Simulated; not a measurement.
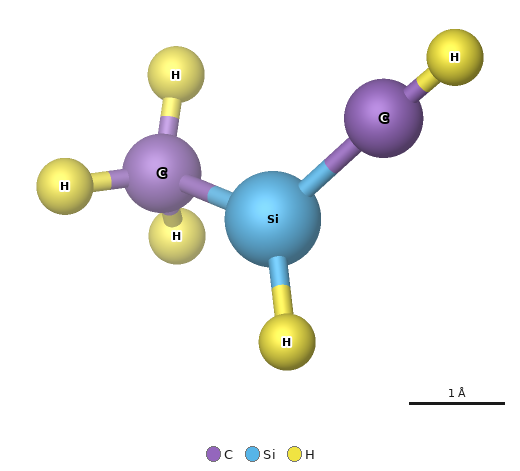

*The structure as given in the input (ball-and-stick view, seen at a tilt).*

Bond lengths as drawn: C–H 1.08 to 1.09 Å, C–Si 1.71 to 1.84 Å and H–Si 1.48 Å.

# C2H5Si (charge +1): single-point calculation

- system: C2H5Si, charge +1
- method: RKS PBE-D4/def2-TZVPP

The geometry comes from this level: PBE0-D4/def2-TZVP.

### Input file
```yaml
crystal:
  periodic: [false, false, false]
  atoms:
    - {symbol: C, position_ang: [-0.518886, 1.209916, -0.805414]}
    - {symbol: Si, position_ang: [0.340563, -0.246259, -0.562358]}
    - {symbol: C, position_ang: [0.849587, -0.850896, 1.095638]}
    - {symbol: H, position_ang: [0.556070, -0.849790, -1.894787]}
    - {symbol: H, position_ang: [-1.063246, 2.125042, -1.001138]}
    - {symbol: H, position_ang: [0.535632, -0.158507, 1.877099]}
    - {symbol: H, position_ang: [1.938752, -0.955154, 1.103308]}
    - {symbol: H, position_ang: [0.392299, -1.831499, 1.258593]}
basis:
  gaussian: {orbitals: def2-TZVPP}
total_charge: 1
hamiltonian: {xc: pbe, dispersion: d4}
```

Machine: 2 threads of Arm Neoverse V2, 23 GiB of memory available, shared host.

Command:
```bash
dft run in.yaml --threads 2 --pin off --events-out ev --progress --plain --max-ram 4352MiB
```

### What the program printed
```
Functional definition: PBE
  name "PBE"
  cite "Perdew, Burke & Ernzerhof, Phys. Rev. Lett. 77, 3865 (1996) doi:10.1103/PhysRevLett.77.3865"
  parent pbe
  parameter kappa = 0.804
  parameter beta = 0.06672455060314922
  exchange = pbe_x(kappa = kappa, mu = beta*pi^2/3)
  correlation = pbe_c(beta = beta)
943 factors; their error is unknown
mean field evaluation 1: about -9997.9177 eV, gradient 8.6e1 eV
mean field evaluation 2: about -9968.2077 eV, gradient 1.2e2 eV
mean field evaluation 4: about -10013.6484 eV, gradient 2.2e1 eV
mean field evaluation 8: about -10015.1221 eV, gradient 1.6e-1 eV
mean field evaluation 16: about -10015.0946 eV, gradient 1.7e-4 eV
mean field -10015.09458045 eV, -368.0479373568 hartree, gradient 1.5e-5 eV, S^2 0.000000; 0 other end points of the search recorded, 0 dependent functions left out
reference -10015.09461872 eV, -368.0479387630 hartree; 15, 15 occupied and 159, 159 virtual orbitals, 943 factors
Total energy: -10015.20199113 eV, -368.0518846263 hartree
```

### Summary

```json
{"quantity": "outcome", "value": "converged"}
{"quantity": "total energy", "value": "−10015.2020 eV"}
{"quantity": "mean-field energy", "value": "−10015.0946 eV"}
{"quantity": "dispersion energy", "value": "−0.1074 eV"}
{"quantity": "SCF solution under orbital rotations", "value": "stable"}
{"quantity": "wall time", "value": "1.6 s (CPU time 3 s)"}
{"quantity": "peak memory", "value": "0.16 GiB"}
```
